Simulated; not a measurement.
# The crystal structure of CaTl

CaTl, cubic, space group Pm3̄m (No. 221), a = 3.819 Å. The picture shows the structure after relaxing cell and atoms with PBEsol.

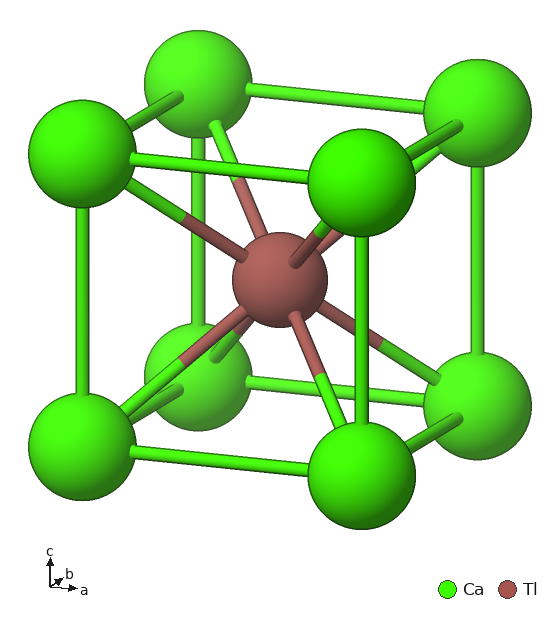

Around each Ca lie eight Tl and six Ca, eight at 3.31 Å and six at 3.82 Å. Around each Tl lie eight Ca, at the corners of a regular cube, 3.31 Å away.

The conventional cell holds 1 formula unit in 55.7 Å³, which makes a density of 7.29 g/cm³.

Run time: 2.8 s on 4 threads of Intel Xeon Platinum 8488C (Sapphire Rapids), shared host (cell relaxation, PBEsol, CaTl, 2 atoms, k-mesh 12×12×12, cutoff 420 eV).
